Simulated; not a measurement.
# CsBr: from ε₂ to the dielectric constant ε∞

CsBr (space group Pm3̄m, No. 221), with a = 4.286 Å. The response was computed with PBE, from independent transitions between the bands, on a mesh of 4 × 4 × 4 k-points, with Gaussian lines of 0.25 eV full width.

By the Kramers–Kronig relation, ε₂ at all energies fixes ε₁ at zero, which with the ions held still is ε∞.

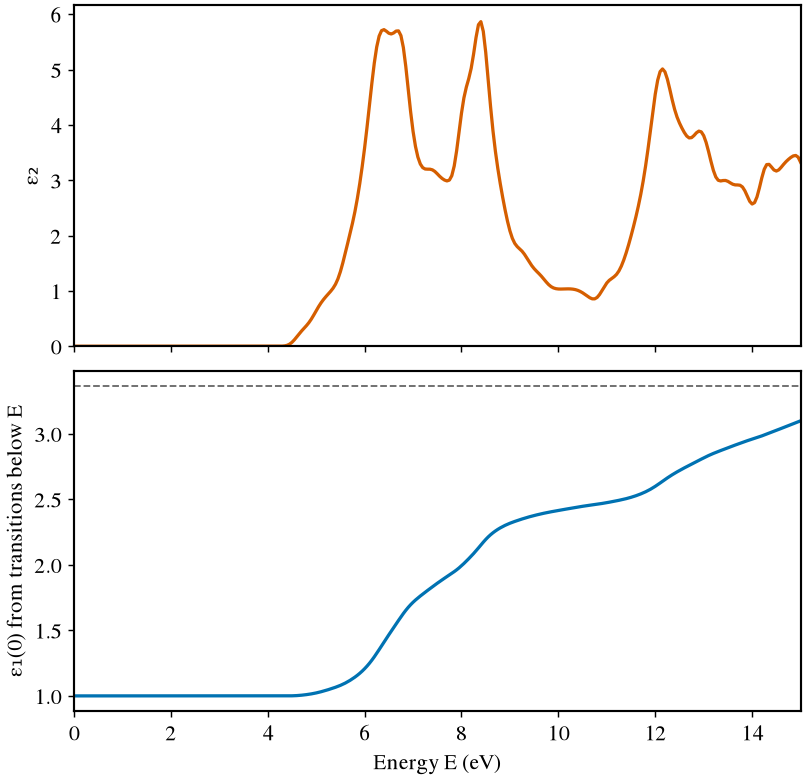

The lower curve adds up the transitions by ε₁(0) = 1 + (2/π) ∫ ε₂(E)/E dE, from zero to the energy on the axis. The dashed line marks where the run's own curve of ε₁ starts, 3.36. Half of what exceeds 1 is reached at 8.5 eV; transitions above 10 eV add 0.95. The integral ends at 3.10; the missing 0.27 belongs to transitions beyond the plot. Weighted with E instead of 1/E, the same integral counts electrons: up to 15 eV it comes to 10.7 electrons for each CsBr.

Without local fields ε∞ as a rule comes out larger than with them. No excitons are included, and in a crystal with so wide a gap they dominate the measured onset. Since PBE tends to underestimate gaps, a measured ε∞ is probably lower.

Run time: 5.5 s on 4 threads of Arm Neoverse N1, shared host (SCF and optical response, PBE, CsBr, 2 atoms, k-mesh 5×5×5, cutoff 420 eV, dense mesh 4×4×4).
